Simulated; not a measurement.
# HfBr₃F: single points with varied inputs, part 2 of 2

Gaussian basis; the settings change from run to run. The steps go on from the part before.

## 7. B3LYP5/def2-mTZVPP

Options: density fitting with def2-universal-jkfit, high accuracy.

in.yaml reads:

```yaml
crystal:
  periodic: [false, false, false]
  atoms:
    - {symbol: F, position_ang: [-0.573021, -0.192584, 1.874847]}
    - {symbol: Hf, position_ang: [-0.020064, -0.023778, 0.088514]}
    - {symbol: Br, position_ang: [1.992233, -1.425467, -0.257136]}
    - {symbol: Br, position_ang: [-1.856515, -0.785914, -1.387970]}
    - {symbol: Br, position_ang: [0.507366, 2.354142, -0.359556]}
basis:
  gaussian: {orbitals: def2-mTZVPP, fitting: {mean_field: def2-universal-jkfit}}
hamiltonian: {xc: {name: B3LYP5}}
accuracy: high
output: {forces: true}
```

Command:

```console
$ dft run in.yaml --threads 4 --pin off --events-out ev --progress --plain --max-ram 11315MiB
```

The program printed:

```text
Functional definition: B3LYP5
  name "B3LYP5"
  cite "Stephens, Devlin, Chabalowski & Frisch, J. Phys. Chem. 98, 11623 (1994) doi:10.1021/j100096a001"
  cite "Becke, Phys. Rev. A 38, 3098 (1988) doi:10.1103/PhysRevA.38.3098"
  cite "Lee, Yang & Parr, Phys. Rev. B 37, 785 (1988) doi:10.1103/PhysRevB.37.785"
  cite "Vosko, Wilk & Nusair, Can. J. Phys. 58, 1200 (1980) doi:10.1139/p80-159"
  parameter a0 = 0.2
  parameter ax = 0.72
  parameter ac = 0.81
  exchange = (1 - a0 - ax)*slater_x + ax*b88_x + a0*exact_x
  correlation = (1 - ac)*vwn5_c + ac*lyp_c
1102 factors; integrals over basis functions are off by at most 1.6e0 eV
mean field evaluation 1: about -214158.2132 eV, gradient 4.3e1 eV
mean field evaluation 2: about -214135.5475 eV, gradient 1.3e2 eV
mean field evaluation 4: about -214161.3238 eV, gradient 3.9e0 eV
mean field evaluation 8: about -214161.3504 eV, gradient 1.3e-1 eV
mean field evaluation 16: about -214161.3505 eV, gradient 2.1e-6 eV
mean field -214161.35049433 eV, -7870.2844668897 hartree, gradient 1.2e-8 eV, S^2 0.000000; 0 other end points of the search recorded, 0 dependent functions left out
the calculation of the forces begins
reference -214161.35053373 eV, -7870.2844683373 hartree; 63, 63 occupied and 105, 105 virtual orbitals, 1102 factors
Total energy: -214161.35053373 eV, -7870.2844683373 hartree
Atom 0 at    -0.573021    -0.192584     1.874847 Å, force    -0.148452    -0.045302     0.479613 eV/Å
Atom 1 at    -0.020064    -0.023778     0.088514 Å, force     0.031696     0.008948    -0.099908 eV/Å
Atom 2 at     1.992233    -1.425467    -0.257136 Å, force     0.352511    -0.247745    -0.053826 eV/Å
Atom 3 at    -1.856515    -0.785914    -1.387970 Å, force    -0.326298    -0.134770    -0.253639 eV/Å
Atom 4 at     0.507366     2.354142    -0.359556 Å, force     0.090543     0.418869    -0.072240 eV/Å
Dipole moment:     0.010248     0.003247    -0.033476 e Å
```

It took 9 s on 4 threads of Arm Neoverse V1, shared host; peak memory 0.6 GiB.

Largest force 0.504 eV/Å, dipole 0.17 D.

## 8. PBEsol/def2-mTZVPP

Set apart from the defaults: charge +1, multiplicity 2, atoms shaken by 0.08 Å.

in.yaml reads:

```yaml
crystal:
  periodic: [false, false, false]
  atoms:
    - {symbol: F, position_ang: [-0.616488, -0.153746, 1.867747]}
    - {symbol: Hf, position_ang: [-0.063773, -0.063996, 0.122345]}
    - {symbol: Br, position_ang: [1.949018, -1.537648, -0.439536]}
    - {symbol: Br, position_ang: [-1.717349, -0.837983, -1.359265]}
    - {symbol: Br, position_ang: [0.601732, 2.300840, -0.436541]}
basis:
  gaussian: {orbitals: def2-mTZVPP}
total_charge: 1
magnetization: {spin_polarized: true, initial_magnetization: 1}
hamiltonian: {xc: {name: PBEsol}}
```

The command is unchanged.

The program printed:

```text
Functional definition: PBEsol
  name "PBEsol"
  cite "Perdew et al., Phys. Rev. Lett. 100, 136406 (2008) doi:10.1103/PhysRevLett.100.136406"
  cite "Perdew, Burke & Ernzerhof, Phys. Rev. Lett. 77, 3865 (1996) doi:10.1103/PhysRevLett.77.3865"
  parent pbesol
  exchange = pbesol_x
  correlation = pbesol_c
1578 factors; their error is unknown
mean field evaluation 1: about -213974.2811 eV, gradient 4.9e1 eV
mean field evaluation 2: about -213810.7068 eV, gradient 1.9e2 eV
mean field evaluation 4: about -213966.8727 eV, gradient 4.8e1 eV
mean field evaluation 8: about -213981.8827 eV, gradient 3.7e0 eV
mean field evaluation 16: about -213981.9457 eV, gradient 2.7e-2 eV
mean field evaluation 32: about -213981.9457 eV, gradient 4.6e-5 eV
mean field evaluation 64: about -213981.3094 eV, gradient 2.9e-1 eV
mean field -213981.94566918 eV, -7863.6914611703 hartree, gradient 7.2e-6 eV, S^2 0.753033; 10 other end points of the search recorded, 0 dependent functions left out
reference -213981.94570869 eV, -7863.6914626220 hartree; 63, 62 occupied and 105, 106 virtual orbitals, 1578 factors
Total energy: -213981.94570869 eV, -7863.6914626220 hartree
```

Wall time 20 s (4 threads of Arm Neoverse V1, shared host).

⟨S²⟩ 0.753.

## 9. B2GP-PLYP/def2-SVPD

Options: a grid of angular degree 23, relativity set to none, high accuracy.

in.yaml reads:

```yaml
crystal:
  periodic: [false, false, false]
  atoms:
    - {symbol: F, position_ang: [-0.573021, -0.192584, 1.874847]}
    - {symbol: Hf, position_ang: [-0.020064, -0.023778, 0.088514]}
    - {symbol: Br, position_ang: [1.992233, -1.425467, -0.257136]}
    - {symbol: Br, position_ang: [-1.856515, -0.785914, -1.387970]}
    - {symbol: Br, position_ang: [0.507366, 2.354142, -0.359556]}
basis:
  gaussian: {orbitals: def2-SVPD, final_grid: {core_spheres: 8, valence_spheres: 7, degree: 23}}
hamiltonian: {xc: {name: B2GP-PLYP}, pseudopotentials: {relativity: none}}
accuracy: high
output: {forces: true}
```

Same command.

The program printed:

```text
Functional definition: B2GP-PLYP
  name "B2GP-PLYP"
  cite "Karton, Tarnopolsky, Lamère, Schatz & Martin, J. Phys. Chem. A 112, 12868 (2008) doi:10.1021/jp801805p"
  cite "Becke, Phys. Rev. A 38, 3098 (1988) doi:10.1103/PhysRevA.38.3098"
  cite "Lee, Yang & Parr, Phys. Rev. B 37, 785 (1988) doi:10.1103/PhysRevB.37.785"
  parameter a = 0.65
  parameter c = 0.36
  exchange = (1 - a)*b88_x + a*exact_x
  correlation = (1 - c)*lyp_c + c*(mp2_os + mp2_ss)
3354 factors; integrals over basis functions are off by at most 4.6e-9 eV
mean field evaluation 1: about -214077.1326 eV, gradient 4.0e1 eV
mean field evaluation 2: about -214077.2989 eV, gradient 4.0e1 eV
mean field evaluation 4: about -214080.8818 eV, gradient 1.5e0 eV
mean field evaluation 8: about -214080.9083 eV, gradient 2.3e-1 eV
mean field evaluation 16: about -214080.9085 eV, gradient 8.9e-5 eV
mean field -214080.90848766 eV, -7867.3282776701 hartree, gradient 2.0e-8 eV, S^2 0.000000; 0 other end points of the search recorded, 0 dependent functions left out
28 core orbitals not correlated: weight in the atoms' cores, before any rotation towards them, 1.000 or more for the frozen orbitals, at most 0.000 for the correlated occupied ones
reference -214080.90850718 eV, -7867.3282783871 hartree; 35, 35 occupied and 118, 118 virtual orbitals, 3354 factors
second order -35.42435658 eV of doubles, -0.00000000 eV of singles
the calculation of the forces begins
Total energy: -214093.66127554 eV, -7867.7969339805 hartree
Atom 0 at    -0.573021    -0.192584     1.874847 Å, force    -0.222385    -0.067629     0.717710 eV/Å
Atom 1 at    -0.020064    -0.023778     0.088514 Å, force     0.164358     0.048434    -0.525395 eV/Å
Atom 2 at     1.992233    -1.425467    -0.257136 Å, force     0.185686    -0.131476    -0.025372 eV/Å
Atom 3 at    -1.856515    -0.785914    -1.387970 Å, force    -0.174525    -0.071672    -0.131655 eV/Å
Atom 4 at     0.507366     2.354142    -0.359556 Å, force     0.046866     0.222343    -0.035289 eV/Å
Dipole moment:     0.015928     0.004964    -0.051776 e Å
```

Run time: 40 s. Hardware: 4 threads of Arm Neoverse V1, shared host; peak memory 1.4 GiB.

Largest force 0.754 eV/Å, dipole 0.26 D.

## 10. B2PLYP/def2-TZVP

This run has atoms shaken by 0.03 Å, the search for lower states set to full.

in.yaml reads:

```yaml
crystal:
  periodic: [false, false, false]
  atoms:
    - {symbol: F, position_ang: [-0.565343, -0.185106, 1.935535]}
    - {symbol: Hf, position_ang: [0.031622, 0.004184, 0.112104]}
    - {symbol: Br, position_ang: [2.027031, -1.378611, -0.276897]}
    - {symbol: Br, position_ang: [-1.857795, -0.842115, -1.335064]}
    - {symbol: Br, position_ang: [0.526264, 2.311879, -0.338906]}
basis:
  gaussian: {orbitals: def2-TZVP}
hamiltonian: {xc: {name: B2PLYP}}
scf: {lower_state_search: full}
output: {forces: true}
```

Same command.

The program printed:

```text
Functional definition: B2PLYP
  name "B2PLYP"
  cite "Grimme, J. Chem. Phys. 124, 034108 (2006) doi:10.1063/1.2148954"
  cite "Becke, Phys. Rev. A 38, 3098 (1988) doi:10.1103/PhysRevA.38.3098"
  cite "Lee, Yang & Parr, Phys. Rev. B 37, 785 (1988) doi:10.1103/PhysRevB.37.785"
  parameter a = 0.53
  parameter c = 0.27
  exchange = (1 - a)*b88_x + a*exact_x
  correlation = (1 - c)*lyp_c + c*(mp2_os + mp2_ss)
1544 factors; integrals over basis functions are off by at most 9.3e-4 eV
mean field evaluation 1: about -214121.7865 eV, gradient 4.1e1 eV
mean field evaluation 2: about -214121.8959 eV, gradient 4.1e1 eV
mean field evaluation 4: about -214125.2087 eV, gradient 2.4e0 eV
mean field evaluation 8: about -214125.2341 eV, gradient 2.7e-1 eV
mean field evaluation 16: about -214125.2343 eV, gradient 1.6e-4 eV
mean field evaluation 32: about -214125.2322 eV, gradient 9.3e-1 eV
mean field evaluation 64: about -214125.2343 eV, gradient 3.6e-5 eV
mean field -214125.23428544 eV, -7868.9572206931 hartree, gradient 4.9e-6 eV, S^2 0.000000; 3 other end points of the search recorded, 0 dependent functions left out
28 core orbitals not correlated: weight in the atoms' cores, before any rotation towards them, 1.000 or more for the frozen orbitals, at most 0.000 for the correlated occupied ones
reference -214125.23446216 eV, -7868.9572271875 hartree; 35, 35 occupied and 152, 152 virtual orbitals, 1544 factors
second order -44.04648676 eV of doubles, -0.00000000 eV of singles
the calculation of the forces begins
Total energy: -214137.12701358 eV, -7869.3942703914 hartree
Atom 0 at    -0.565343    -0.185106     1.935535 Å, force     0.360953     0.129281    -0.782408 eV/Å
Atom 1 at     0.031622     0.004184     0.112104 Å, force    -1.368733    -1.433662     0.890510 eV/Å
Atom 2 at     2.027031    -1.378611    -0.276897 Å, force     0.397257    -0.240883    -0.039351 eV/Å
Atom 3 at    -1.857795    -0.842115    -1.335064 Å, force     0.332952     0.195210     0.192078 eV/Å
Atom 4 at     0.526264     2.311879    -0.338906 Å, force     0.277572     1.350054    -0.260828 eV/Å
Dipole moment:     0.130549     0.119808    -0.072767 e Å
```

It took 40 s on 4 threads of Arm Neoverse V1, shared host; peak memory 0.81 GiB.

Largest force 2.173 eV/Å, dipole 0.92 D.

## 11. The runs in one table

```
              level  charge  multiplicity  geometry  functions  energy (eV)     time
PBE-QIDH/def2-TZVPP       0             1    shaken        231  -214116.496     14 s
   B3LYP/def2-TZVPD      -1             2   relaxed        254  -214176.123  6.9 min
B2PLYP/x2c-TZVPPall       0             1   relaxed        272  -625736.628     28 s
 r2SCANh/def2-mTZVP       0             3   relaxed        163  -214164.708  5.7 min
   PBEsol/def2-SVPD       0             1    scaled        181  -213963.863      4 s
 B3LYP5/def2-mTZVPP       0             1   relaxed        168  -214161.351      9 s
 PBEsol/def2-mTZVPP       1             2    shaken        168  -213981.946     20 s
B2GP-PLYP/def2-SVPD       0             1   relaxed        181  -214093.661     40 s
   B2PLYP/def2-TZVP       0             1    shaken        215  -214137.127     40 s
```

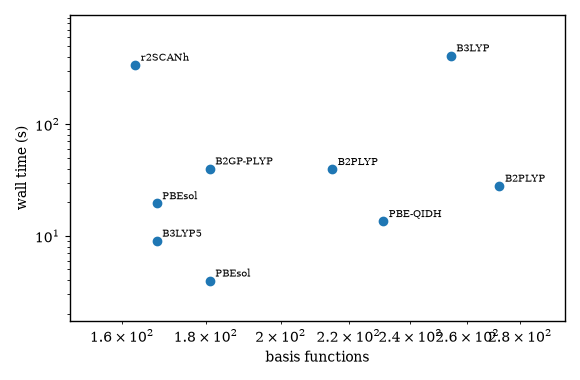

Wall time against the number of basis functions (shared host).

## 12. What came out

What follows sums up all 2 parts.

| quantity | value |
| --- | --- |
| runs | 9 |
| quickest | PBEsol/def2-SVPD, 4 s |
| slowest | B3LYP/def2-TZVPD, 6.9 min |
| spread of total energies, same state and geometry | 411643.0 eV |
| dipole, same state and geometry | 0.17 to 0.26 D |

What this shows: B3LYP/def2-TZVPD took 104 times as long as PBEsol/def2-SVPD. The jobs differ in tasks and options as well as level. The totals spread over 411643 eV; they can't be compared across methods or bases. Some of these runs are scalar-relativistic and others not, which shifts the totals of all-electron atoms past neon by several eV an atom and more; core potentials, where a basis has them, take the core out of the total altogether. At the PBE0-D4/def2-TZVP geometry and in the same state, the sound runs without point charges leave forces up to 0.75 eV/Å (B2GP-PLYP/def2-SVPD), against 2.2 eV/Å where the atoms were moved.
